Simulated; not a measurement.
Field-gradient calculation of Si$_{23}$BC$_{24}$ (charge −1) (part 1 of 2)

The run: field-gradient calculation of Si$_{23}$BC$_{24}$ (defect cell, 48 atoms in the cell, total charge −1). Method and program: DFT, PBE, plane waves, PAW, no spin polarisation.

The structure derives from an entry of the Crystallography Open Database. Some settings of this run were made unusual or wrong on purpose. Figures and captions count atoms from 1; the log counts them from 0 in places.

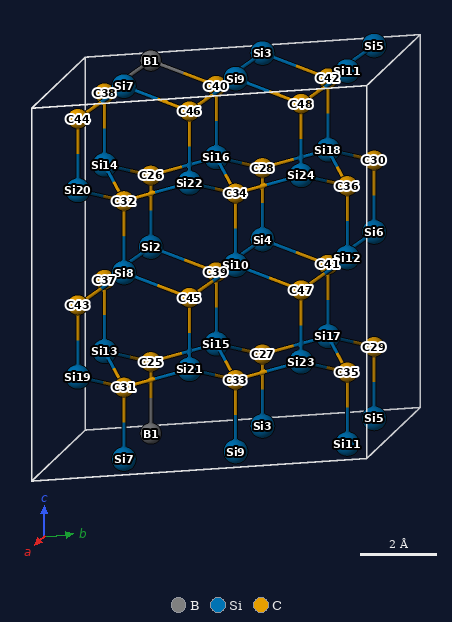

Figure 1. The input geometry (ball-and-stick view of the cell of the calculation, seen slightly off an axis; atoms are numbered from 1 in the order of the input).

### What the run reported

```csv
quantity,value
outcome,converged
electrons treated,192
free energy,−20276.6139 eV
Fermi energy,12.948 eV
gap on the k-point mesh,0.76 eV
pressure,92.14 GPa
field gradient V_zz (10²¹ V/m²),"B 0.0875, Si 1.99, Si 3.00, Si 2.16, Si 2.93, Si 2.17, Si 3.27, Si 2.07 (the first 8 of 48 sites)"
largest force (length of the vector),5.902 eV/Å
hardware,"1 thread of Arm Neoverse V1, 24 GiB of memory available, shared host"
wall time,28 s
peak memory,0.38 GiB
```

This input holds a deliberate fault: a cutoff far too low (`basis.ecutwfc`). The plane-wave basis is far from complete, so energies, forces and above all the stress are wrong. The program still converged, but the numbers can't be taken as results for the intended system. Notes on the run: the cutoff is below the recommended one.

### The input
```yaml
crystal:
  lattice:
    - [6.152, 0.0, 0.0]
    - [-4.614, 7.991682426, 0.0]
    - [0.0, 0.0, 10.096]
  atoms:
    - { symbol: B, position: [0.1666666666, 0.2222222222, 0.0] }
    - { symbol: Si, position: [0.1666666666, 0.2222222222, 0.5] }
    - { symbol: Si, position: [0.1666666666, 0.5555555556, 0.0] }
    - { symbol: Si, position: [0.1666666666, 0.5555555556, 0.5] }
    - { symbol: Si, position: [0.1666666666, 0.8888888889, 0.0] }
    - { symbol: Si, position: [0.1666666666, 0.8888888889, 0.5] }
    - { symbol: Si, position: [0.6666666666, 0.2222222222, 0.0] }
    - { symbol: Si, position: [0.6666666666, 0.2222222222, 0.5] }
    - { symbol: Si, position: [0.6666666666, 0.5555555556, 0.0] }
    - { symbol: Si, position: [0.6666666666, 0.5555555556, 0.5] }
    - { symbol: Si, position: [0.6666666666, 0.8888888889, 0.0] }
    - { symbol: Si, position: [0.6666666666, 0.8888888889, 0.5] }
    - { symbol: Si, position: [0.3333333334, 0.1111111111, 0.25] }
    - { symbol: Si, position: [0.3333333334, 0.1111111111, 0.75] }
    - { symbol: Si, position: [0.3333333334, 0.4444444444, 0.25] }
    - { symbol: Si, position: [0.3333333334, 0.4444444444, 0.75] }
    - { symbol: Si, position: [0.3333333334, 0.7777777778, 0.25] }
    - { symbol: Si, position: [0.3333333334, 0.7777777778, 0.75] }
    - { symbol: Si, position: [0.8333333334, 0.1111111111, 0.25] }
    - { symbol: Si, position: [0.8333333334, 0.1111111111, 0.75] }
    - { symbol: Si, position: [0.8333333334, 0.4444444444, 0.25] }
    - { symbol: Si, position: [0.8333333334, 0.4444444444, 0.75] }
    - { symbol: Si, position: [0.8333333334, 0.7777777778, 0.25] }
    - { symbol: Si, position: [0.8333333334, 0.7777777778, 0.75] }
    - { symbol: C, position: [0.1666666666, 0.2222222222, 0.1925] }
    - { symbol: C, position: [0.1666666666, 0.2222222222, 0.6925] }
    - { symbol: C, position: [0.1666666666, 0.5555555556, 0.1925] }
    - { symbol: C, position: [0.1666666666, 0.5555555556, 0.6925] }
    - { symbol: C, position: [0.1666666666, 0.8888888889, 0.1925] }
    - { symbol: C, position: [0.1666666666, 0.8888888889, 0.6925] }
    - { symbol: C, position: [0.6666666666, 0.2222222222, 0.1925] }
    - { symbol: C, position: [0.6666666666, 0.2222222222, 0.6925] }
    - { symbol: C, position: [0.6666666666, 0.5555555556, 0.1925] }
    - { symbol: C, position: [0.6666666666, 0.5555555556, 0.6925] }
    - { symbol: C, position: [0.6666666666, 0.8888888889, 0.1925] }
    - { symbol: C, position: [0.6666666666, 0.8888888889, 0.6925] }
    - { symbol: C, position: [0.3333333334, 0.1111111111, 0.4425] }
    - { symbol: C, position: [0.3333333334, 0.1111111111, 0.9425] }
    - { symbol: C, position: [0.3333333334, 0.4444444444, 0.4425] }
    - { symbol: C, position: [0.3333333334, 0.4444444444, 0.9425] }
    - { symbol: C, position: [0.3333333334, 0.7777777778, 0.4425] }
    - { symbol: C, position: [0.3333333334, 0.7777777778, 0.9425] }
    - { symbol: C, position: [0.8333333334, 0.1111111111, 0.4425] }
    - { symbol: C, position: [0.8333333334, 0.1111111111, 0.9425] }
    - { symbol: C, position: [0.8333333334, 0.4444444444, 0.4425] }
    - { symbol: C, position: [0.8333333334, 0.4444444444, 0.9425] }
    - { symbol: C, position: [0.8333333334, 0.7777777778, 0.4425] }
    - { symbol: C, position: [0.8333333334, 0.7777777778, 0.9425] }
total_charge: -1
kpoints:
  mp_grid: { grid: [4, 3, 2] }
scf:
  occupations: { method: fermi_dirac, width: 0.01 }
  max_iter: 100
hamiltonian:
  xc: pbe
  pseudopotentials: { kind: paw }
output:
  forces: true
  stress: true
  populations: true
  efg: { quadrupole_moments_barn: { B: 0.04059 }, contact_densities: true }
basis:
  ecutwfc: "50 eV"
```

Run as:
```bash
dft run input.yaml --threads 1 --pin off --max-ram 3072MiB --backend cpu --events-out ev --progress --plain --runs-dir out
```

### Output
```
Warning: basis.ecutwfc = 50 eV is below the records' recommended 420 eV, and the density's cutoff is lower with it unless basis.ecutrho_ratio is high enough to keep the records' density cutoff: compare with a run at a higher cutoff
Engine: dft, aarch64-unknown-linux-gnu
Pseudopotentials: kind: paw
Pseudopotential: B, paw, valence charge 3, recommended cutoff 420 eV (normal), B.paw
Pseudopotential: Si, paw, valence charge 4, recommended cutoff 420 eV (normal), Si.paw
Pseudopotential: C, paw, valence charge 4, recommended cutoff 420 eV (normal), C.paw
Functional definition: PBE
  parameter kappa = 0.804
  parameter beta = 0.06672455060314922
  exchange = pbe_x(kappa = kappa, mu = beta*pi^2/3)
  correlation = pbe_c(beta = beta)
Crystal: 48 atoms, lattice volume = 496.368 Å³
Basis set: ecut = 50 eV, 399 PW (Γ), exchange–correlation on 30×48×48 points (8 copies of the dense FFT grid, shifted against one another)
Bands: 144, of which v1, the nominal top of the filled ones, is band 96 counted from 1 (95 counted from 0)
Symmetry: 1 space group operations
Space group: P1 (ITA 1), of the structure as read, at distance tolerance 7.9e-5 Å
k-points: 14 of 24 (time reversal used)
Non-local potential: B, projectors of the file, l = 0: 2, l = 1: 2, l = 2: 1
Non-local potential: Si, projectors of the file, l = 0: 2, l = 1: 2, l = 2: 2
Non-local potential: C, projectors of the file, l = 0: 2, l = 1: 2, l = 2: 1
PAW form: soft (Blöchl's): semilocal exchange-correlation on the pseudo side does not see the compensation charge
PAW one-centre angular grid: B, 110 points (default); XC on 64 Gauss nodes
PAW one-centre angular grid: Si, 110 points (default); XC on 64 Gauss nodes
PAW one-centre angular grid: C, 110 points (default); XC on 64 Gauss nodes
Initial density: superposition of atomic densities (neutral atoms scaled as one to the charged cell's electrons: chi_scale 0, normalization atom), corrected by the library's trained network
Initial wavefunctions: pseudopotential atomic-orbital guess
Functional: x = pbe(κ = 0.804, μ = 0.2195149727645171), c = pbe(β = 0.06672455060314922)
SCF iter   1: F=—  HF=-20423.282666 eV  |F-HF|=—  |Δ(HF+E_count)|=         —  Δρ=2.27e-1  dr2=2.73e2  ethr=1.77e-3  ⟨swp⟩=1.0  Hψ=5566  notcnv=0
preconditioner: auto → Kerker (q_TF=auto, 2.329 Å⁻¹)  [metal: Δε(μ)=0.016 eV  Ē_g=11.903 eV  σ=0.010 eV  W_gap=0.33  n_scr=96 (ndim 8)  ℏωp=23.1 eV  f_vac=0.000  D(μ)=11.61/eV (n_scr^D=68)]
SCF iter   2: F=—  HF=-20330.061142 eV  |F-HF|=—  |Δ(HF+E_count)|=    9.32e1  Δρ=1.37e-1  dr2=9.66e1  ethr=1.77e-3  ⟨swp⟩=2.2  Hψ=3790  notcnv=0  defer=563
preconditioner: auto → Resta (q_TF=auto, 2.329 Å⁻¹)  ε∞=4.5  [insulator: Δε(μ)=0.073 eV  Ē_g=12.371 eV  σ=0.010 eV  W_gap=0.95  n_scr=96 (ndim 8)  ℏωp=23.1 eV  f_vac=0.000  D(μ)=0.90/eV (n_scr^D=0)  ε∞_Penn≈4.5]
SCF iter   3: F=—  HF=-20274.770019 eV  |F-HF|=—  |Δ(HF+E_count)|=    5.53e1  Δρ=7.97e-3  dr2=7.00e-1  ethr=1.77e-3  ⟨swp⟩=5.1  Hψ=5051  notcnv=0  defer=558
SCF iter   4: F=—  HF=-20274.674568 eV  |F-HF|=—  |Δ(HF+E_count)|=   9.55e-2  Δρ=2.29e-3  dr2=4.50e-2  ethr=3.65e-4  ⟨swp⟩=2.4  Hψ=2447  notcnv=0  defer=579
SCF iter   5: F=—  HF=-20274.687203 eV  |F-HF|=—  |Δ(HF+E_count)|=   1.26e-2  Δρ=6.40e-4  dr2=2.41e-3  ethr=2.34e-5  ⟨swp⟩=2.6  Hψ=2595  notcnv=0  defer=587
SCF iter   6: F=—  HF=-20274.688784 eV  |F-HF|=—  |Δ(HF+E_count)|=   1.58e-3  Δρ=1.37e-4  dr2=2.19e-4  ethr=1.26e-6  ⟨swp⟩=2.2  Hψ=2493  notcnv=0  defer=587
SCF iter   7: F=—  HF=-20274.688837 eV  |F-HF|=—  |Δ(HF+E_count)|=   5.36e-5  Δρ=3.74e-5  dr2=2.01e-5  ethr=1.14e-7  ⟨swp⟩=2.0  Hψ=2323  notcnv=0  defer=587
SCF iter   8: F=—  HF=-20276.614047 eV  |F-HF|=—  |Δ(HF+E_count)|=    1.93e0  Δρ=2.97e-4  dr2=4.40e-4  ethr=1.05e-8  ⟨swp⟩=3.9  Hψ=4770  notcnv=0  defer=587
SCF iter   9: F=—  HF=-20276.614045 eV  |F-HF|=—  |Δ(HF+E_count)|=   2.14e-6  Δρ=2.94e-4  dr2=4.32e-4  ethr=1.05e-8  ⟨swp⟩=1.0  Hψ=1515  notcnv=0  defer=587
SCF iter  10: F=—  HF=-20276.613972 eV  |F-HF|=—  |Δ(HF+E_count)|=   7.29e-5  Δρ=1.69e-4  dr2=1.41e-4  ethr=1.05e-8  ⟨swp⟩=2.0  Hψ=2773  notcnv=0  defer=587
SCF iter  11: F=—  HF=-20276.613939 eV  |F-HF|=—  |Δ(HF+E_count)|=   3.34e-5  Δρ=3.03e-5  dr2=4.66e-6  ethr=1.05e-8  ⟨swp⟩=2.0  Hψ=2782  notcnv=0  defer=587
SCF iter  12: F=—  HF=-20276.613938 eV  |F-HF|=—  |Δ(HF+E_count)|=   7.22e-7  Δρ=1.88e-5  dr2=1.80e-6  ethr=2.43e-9  ⟨swp⟩=1.1  Hψ=1430  notcnv=0  defer=587
SCF iter  13: F=—  HF=-20276.613938 eV  |F-HF|=—  |Δ(HF+E_count)|=   4.18e-7  Δρ=4.78e-6  dr2=1.15e-7  ethr=9.37e-10  ⟨swp⟩=2.9  Hψ=2450  notcnv=0  defer=587
SCF iter  14: F=-20276.613938 eV  HF=-20276.613938 eV  |F-HF|=2.40e-10  |Δ(HF+E_count)|=   2.93e-8  Δρ=2.19e-7  dr2=3.75e-10  ethr=5.21e-11  ⟨swp⟩=13.6  Hψ=10642  notcnv=0
SCF 1 converged in 14 iterations: F = -20276.613938 eV  dr2 = 3.75e-10
  greatest PAW one-centre occupation: 0.740 electrons in one spin orbital (limit 2), on the C atom at site 41 (counted from 0), in its partial waves of l = 0
```

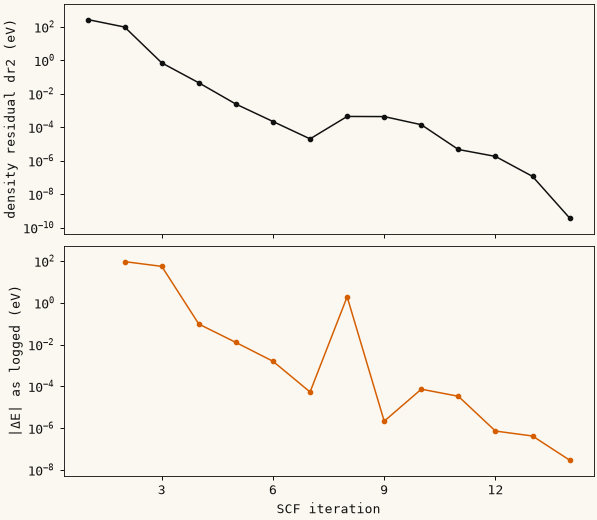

Figure 2. Convergence of the self-consistent field: density residual dr2 and size of the energy change against the SCF iteration. The residual comes down, with one marked jump up, by a factor of about 20, at step 8.

```
SCF converged after 14 iterations
Free energy (F): -20276.613938 eV
Harris-Foulkes:  -20276.613938 eV  (|F-HF|=2.40e-10)
Internal energy: -20276.613938 eV  (E = F + TS)
E sigma→0 (E₀):  -20276.613938 eV
Fermi energy:    12.947859 eV
--- Per-component energies (eV) ---
  E_band       = 760.730475
  E_kinetic    = 2830.038364
  E_local      = -1136.840520  (includes V_loc(G=0)·N_el)
  E_nonlocal   = 1090.675503
  E_hartree    = 324.218499
  E_xc         = -2482.080811
  E_vxc        = -2580.776702  (∫ρ·V_xc dr)
  E_paw        = -14149.260672  (= ΣΔE_a)
  E_vpaw       = -91.628870  (= ΣTr[D̂ρ^β])
  E_aug_tail   = 0.825693  (compensation charges beyond the density's cutoff)
  E_ewald      = -6754.189995
  E_smearing   = -0.000000  (= −TS)
  E_closure    = -0.000000  (closes the sum)
  E_deformation_potential = -17.848097  (in the stress; not in F)
  Σ components = -20276.613938   (vs F -20276.613938, Δ=0.00e0)
--- Forces (eV/Å), atoms counted from 1 ---
  atom   1  B      0.02766507    -0.08109834     0.68887008
  atom   2  Si     0.00691852     0.00750985     2.10553960
  atom   3  Si     0.25629222    -0.13731167     1.76058229
  atom   4  Si     0.01541997     0.04875266     2.17442430
  atom   5  Si     0.04548464     0.49423959     1.77955362
  atom   6  Si     0.03102846     0.06197874     2.16700295
  atom   7  Si    -0.01967390    -0.34018573     1.71535954
  atom   8  Si     0.00655425    -0.02502811     2.21804988
  atom   9  Si    -0.24306440    -0.13261668     1.78171373
  atom  10  Si    -0.00108612     0.04953215     2.17747665
  atom  11  Si    -0.02770886     0.38496350     1.80884608
  atom  12  Si    -0.01645112     0.05950765     2.16712689
  atom  13  Si    -0.30477999     0.23174806     1.87505991
  atom  14  Si     0.01351730     0.01291770     2.54319265
  atom  15  Si    -0.02037855    -0.43905138     1.89699862
  atom  16  Si    -0.00647969    -0.04821454     2.50191472
  atom  17  Si    -0.03929298    -0.09144379     1.99006207
  atom  18  Si    -0.01069443    -0.05165931     2.23998982
  atom  19  Si     0.29373209     0.24500790     1.88863776
  atom  20  Si    -0.02838760     0.01197320     2.52747293
  atom  21  Si     0.00515667    -0.10174149     2.01624507
  atom  22  Si    -0.00843422    -0.07811878     2.21614913
  atom  23  Si     0.02431954    -0.04383507     2.00953138
  atom  24  Si    -0.00421873    -0.04629173     2.20701161
  atom  25  C     -0.00942228     0.00827265    -5.90218542
  atom  26  C     -0.01229778     0.01134560    -2.35252203
  atom  27  C     -0.06178644     0.09864704    -2.00498519
  atom  28  C     -0.02718713     0.03124999    -2.21329409
  atom  29  C      0.02167898    -0.05314919    -2.00763029
  atom  30  C     -0.02635226    -0.00035368    -2.22102507
  atom  31  C     -0.01109372     0.03885209    -1.98015158
  atom  32  C     -0.00731391     0.05993928    -2.29020941
  atom  33  C      0.04220022     0.10961687    -2.01745399
  atom  34  C      0.00793737     0.02608290    -2.20670354
  atom  35  C     -0.04019371    -0.07138262    -2.02205517
  atom  36  C      0.00874367     0.00254267    -2.21949150
  atom  37  C      0.09666386    -0.09035094    -2.08261241
  atom  38  C     -4.56720761     2.66184408    -0.21407653
  atom  39  C      0.01009977     0.10071953    -2.07990697
  atom  40  C     -0.00081036    -5.23077964    -0.25374550
  atom  41  C      0.01374367    -0.02030212    -2.14658680
  atom  42  C     -0.06448500    -0.18227788    -1.95306035
  atom  43  C     -0.07746941    -0.09077105    -2.08386534
  atom  44  C      4.58779617     2.64802449    -0.23500957
  atom  45  C      0.00763373    -0.01084863    -2.17556292
  atom  46  C      0.01056850     0.07117332    -1.94982764
  atom  47  C      0.00529052    -0.01969420    -2.15189047
  atom  48  C      0.08082419    -0.08848102    -1.96728619
  max |Σ_I F_I| component: 2.74e-1 eV/Å
--- Stress (GPa, compression-positive) ---
      102.963274      -0.229251       0.006811
       -0.229251     102.085059       0.011425
        0.006811       0.011425      71.382125
  P = ⅓ Tr σ = 92.1435 GPa (921.435 kbar)
```
